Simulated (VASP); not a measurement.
# CdS: electron bands, by element

Hawleyite (CdS) (space group F4̄3m, No. 216); a = 5.673 Å. Calculated in VASP with the LDA functional (7 × 7 × 7 k-points). The size of the dots shows how much of each state lies on each element, as shares of the weight projected on atoms.

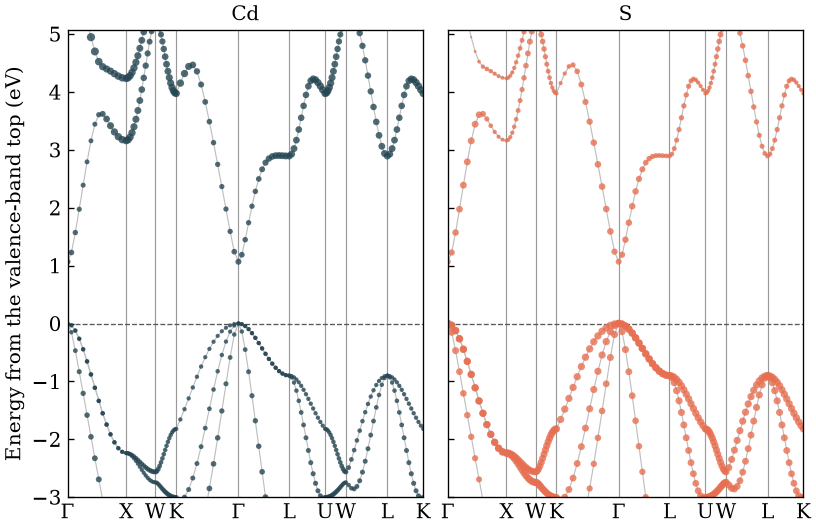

At the valence-band top, at Γ, 76 % of the weight lies on S and 24 % on Cd. At the conduction-band bottom, at Γ, 50 % of the weight lies on Cd and 50 % on S. Both band edges lie at Γ on this path. The gap is 1.07 eV and direct on this path, to within 0.01 eV. Gaps from LDA tend to fall short of measured ones, often by a third or more. The run leaves out spin–orbit coupling, which splits some of these bands by up to a few tenths of an eV.

Run time: 22 s on 2 MPI ranks of AMD EPYC 9R45 (Zen 5), shared host (VASP, SCF and bands, LDA, CdS, 2 atoms, k-mesh 7×7×7, cutoff 400 eV).
